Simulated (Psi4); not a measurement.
# PN (phosphorus nitride): M06-L/aug-cc-pVTZ

What is the vertical ionisation energy of PN (phosphorus nitride) at M06-L/aug-cc-pVTZ? 

The results are computed with Psi4 1.11.

**What was measured.**

From NIST CCCBDB, for the gas: dipole moment 2.75 D.

How close the calculation comes is told below.

### Step 1. The system as given

PN has 2 atoms, charge 0, and is taken as a singlet. As SMILES, `N#P`. The bond length is the measured one.

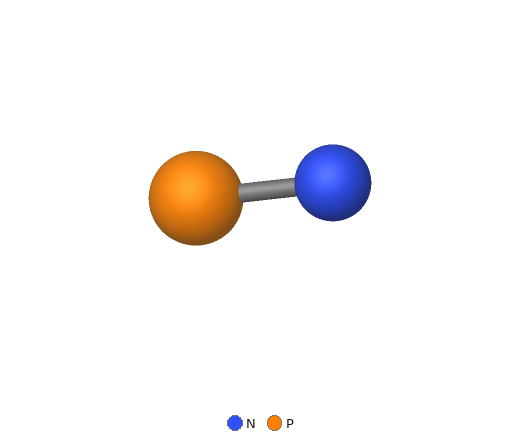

The structure, seen from a chosen angle (nitrogen blue, phosphorus orange).

### Step 2. A single-point energy at M06-L/aug-cc-pVTZ

Input file np.xyz:

```xyz
2
NP
N      0.000000     0.000000     0.000000
P      0.000000     0.000000     1.490866
```

Input file calc.py:

```python
import psi4

psi4.set_memory('1600 MB')
psi4.set_num_threads(1)
psi4.set_output_file('run.log', False)

with open('np.xyz') as f:
    atoms = ''.join(f.readlines()[2:])
mol = psi4.geometry('0 1\n' + atoms + 'symmetry c1\nno_reorient\nno_com')

psi4.set_options({
    'reference': 'rks',
    'puream': True,
    'e_convergence': 1e-09,
    'd_convergence': 1e-08,
    'scf_type': 'pk',
    'dft_radial_points': 99,
    'dft_spherical_points': 590,
})

result, w = psi4.energy("m06-l/aug-cc-pVTZ", return_wfn=True)
psi4.oeprop(w, "QUADRUPOLE", "WIBERG_LOWDIN_INDICES", "DIPOLE")
print('E =', round(result, 9))
```

Launch:

```
$ python calc.py
```

run.log, shortened:

```text
[...]
  Running in c1 symmetry.
[...]
  Nuclear repulsion =   37.269350243650337
[...]
  Multiplicity = 1
[...]
  Nalpha       = 11
  Nbeta        = 11
[...]
    Number of basis functions: 96
[...]
   @RKS iter   1:  -395.61773835683232   -1.04444e-04   1.03173e-02 DIIS/ADIIS
[...]
   @RKS iter  12:  -396.08330178194075   -1.08002e-12   4.75393e-09 DIIS
[...]
    Orbital Energies [Eh]
    ---------------------
    Doubly Occupied:
       1A    -76.798904     2A    -14.209156     3A     -6.550490
       4A     -4.661691     5A     -4.661691     6A     -4.654826
       7A     -0.815580     8A     -0.467984     9A     -0.311263
      10A     -0.311263    11A     -0.287972
[...]
  @RKS Final Energy:  -396.08330178194075
   => Energetics <=
    Nuclear Repulsion Energy =             37.2693502436503366
    One-Electron Energy =                -620.1722160070935388
    Two-Electron Energy =                 216.8718092057413855
    DFT Exchange-Correlation Energy =     -30.0522452242389555
    Empirical Dispersion Energy =           0.0000000000000000
    VV10 Nonlocal Energy =                  0.0000000000000000
    Total Energy =                       -396.0833017819407473
[...]
 Multipole Moments:
 ------------------------------------------------------------------------------------
     Multipole            Electronic (a.u.)      Nuclear  (a.u.)        Total (a.u.)
 ------------------------------------------------------------------------------------
 L = 1.  Multiply by 2.5417464519 to convert [e a0] to [Debye]
 Dipole X            :         -0.0000000            0.0000000           -0.0000000
 Dipole Y            :          0.0000000            0.0000000            0.0000000
 Dipole Z            :        -41.1744776           42.2599264            1.0854488
 Magnitude           :                                                    1.0854488
 L = 2.  Multiply by 1.3450342976 to convert [e a0^2] to [Debye ang]
 Quadrupole XX       :        -12.8179763            0.0000000          -12.8179763
 Quadrupole XY       :          0.0000000            0.0000000            0.0000000
[...]
```

On the terminal:

```text
E = -396.083301782
```

Run time: 13 s. Hardware: 1 thread of Intel Xeon Platinum 8488C (Sapphire Rapids), shared host; peak memory 0.94 GiB.

### Step 3. The doublet cation: energy and forces at UM06-L/aug-cc-pVTZ

Input file job.json:

```json
{
 "schema_name": "qcschema_input",
 "schema_version": 1,
 "molecule": {
  "schema_name": "qcschema_molecule",
  "schema_version": 2,
  "symbols": ["N", "P"],
  "geometry": [0.0, 0.0, 0.0, 0.0, 0.0, 2.81732843],
  "molecular_charge": 1,
  "molecular_multiplicity": 2,
  "fix_symmetry": "c1"
 },
 "driver": "gradient",
 "model": {
  "method": "m06-l",
  "basis": "aug-cc-pVTZ"
 },
 "keywords": {
  "reference": "uks",
  "puream": true,
  "e_convergence": 1e-09,
  "d_convergence": 1e-08,
  "scf_type": "pk",
  "dft_radial_points": 99,
  "dft_spherical_points": 590,
  "maxiter": 100,
  "scf_properties": ["LOWDIN_CHARGES", "WIBERG_LOWDIN_INDICES", "QUADRUPOLE"]
 }
}
```

Launch:

```
$ psi4 --qcschema job.json -n 1 --memory 1600MB
```

stdout, shortened:

```text
[...]
  Running in c1 symmetry.
[...]
  Nuclear repulsion =   37.269350240433290
[...]
  Multiplicity = 2
[...]
  Nalpha       = 11
  Nbeta        = 10
[...]
    Number of basis functions: 96
[...]
   @UKS iter   1:  -395.25830003061537    3.59334e-01   9.07805e-03 ADIIS/DIIS
[...]
   @UKS iter  14:  -395.65830076743310   -1.93268e-12   4.28589e-09 DIIS
[...]
   @S^2 Observed:                8.123686610E-01
[...]
  @UKS Final Energy:  -395.65830076743310
   => Energetics <=
    Nuclear Repulsion Energy =             37.2693502404332904
    One-Electron Energy =                -612.4458590861131597
    Two-Electron Energy =                 209.2666500014575490
    DFT Exchange-Correlation Energy =     -29.7484419232107484
    Empirical Dispersion Energy =           0.0000000000000000
    VV10 Nonlocal Energy =                  0.0000000000000000
    Total Energy =                       -395.6583007674331043
[...]
 Multipole Moments:
 ------------------------------------------------------------------------------------
     Multipole            Electronic (a.u.)      Nuclear  (a.u.)        Total (a.u.)
 ------------------------------------------------------------------------------------
 L = 1.  Multiply by 2.5417464519 to convert [e a0] to [Debye]
 Dipole X            :         -0.0000000            0.0000000           -0.0000000
 Dipole Y            :          0.0000000            0.0000000            0.0000000
 Dipole Z            :          1.1316128           -0.4240837            0.7075291
 Magnitude           :                                                    0.7075291
 L = 2.  Multiply by 1.3450342976 to convert [e a0^2] to [Debye ang]
 Quadrupole XX       :        -10.4735308            0.0000000          -10.4735308
 Quadrupole XY       :          0.0000000            0.0000000            0.0000000
[...]
  -Total Gradient:
     Atom            X                  Y                   Z
    ------   -----------------  -----------------  -----------------
       1        0.000000000000    -0.000000000000    -0.013276505188
       2       -0.000000000000    -0.000000000001     0.013631366781
[...]
```

The result, in JSON:

```text
{
 "driver": "gradient",
 "model": {
  "method": "m06-l",
  "basis": "aug-cc-pVTZ"
 },
 "success": true,
 "return_result": [1.0187610721771511e-13, -2.7927633558213947e-14, -0.013276505187642229, -4.876986700869184e-13, -5.031823413632764e-13, 0.013631366781275633],
 "properties": {
  "calcinfo_nbasis": 96,
  "calcinfo_nmo": 96,
  "calcinfo_nalpha": 11,
  "calcinfo_nbeta": 10,
  "calcinfo_natom": 2,
  "nuclear_repulsion_energy": 37.26935024043329,
  "return_energy": -395.6583007674331,
  "return_gradient": [1.0187610721771511e-13, -2.7927633558213947e-14, -0.013276505187642229, -4.876986700869184e-13, -5.031823413632764e-13, 0.013631366781275633],
  "scf_one_electron_energy": -612.4458590861132,
  "scf_two_electron_energy": 209.26665000145755,
  "scf_xc_energy": -29.74844192321075,
  "scf_dipole_moment": [-2.488824668075079e-14, 3.89325758717416e-15, 0.7075291104508925],
  "scf_total_energy": -395.6583007674331,
  "scf_total_gradient": [1.0187610721771511e-13, -2.7927633558213947e-14, -0.013276505187642229, -4.876986700869184e-13, -5.031823413632764e-13, 0.013631366781275633],
  "scf_iterations": 14
 }
}
```

Wall time 29 s (1 thread of Intel Xeon Platinum 8488C (Sapphire Rapids), shared host); peak memory 0.96 GiB.

### Step 4. Outcome

At M06-L/aug-cc-pVTZ:

```
                                          quantity          value
                          singlet PN: total energy  -396.08330 Eh
                         singlet PN: dipole moment         2.76 D
                           singlet PN: HOMO energy       -7.84 eV
                           singlet PN: LUMO energy       -3.07 eV
                         singlet PN: HOMO–LUMO gap        4.77 eV
                      doublet cation: total energy  -395.65830 Eh
doublet cation: HOMO energy (highest over α and β)      -16.74 eV
 doublet cation: LUMO energy (lowest over α and β)      -14.81 eV
                              doublet cation: ⟨S²⟩          0.812
          doublet cation: largest force on an atom     0.701 eV/Å
vertical ionisation energy (to the doublet cation)      11.565 eV
```

What this shows: The vertical ionisation energy comes to 11.56 eV (1116 kJ/mol). −ε(HOMO) before ionisation, 7.84 eV, is 3.73 eV below this ionisation energy. At M06-L/aug-cc-pVTZ: The measured dipole moment is 2.75 D (NIST CCCBDB); the computed value is within 0.01 D.
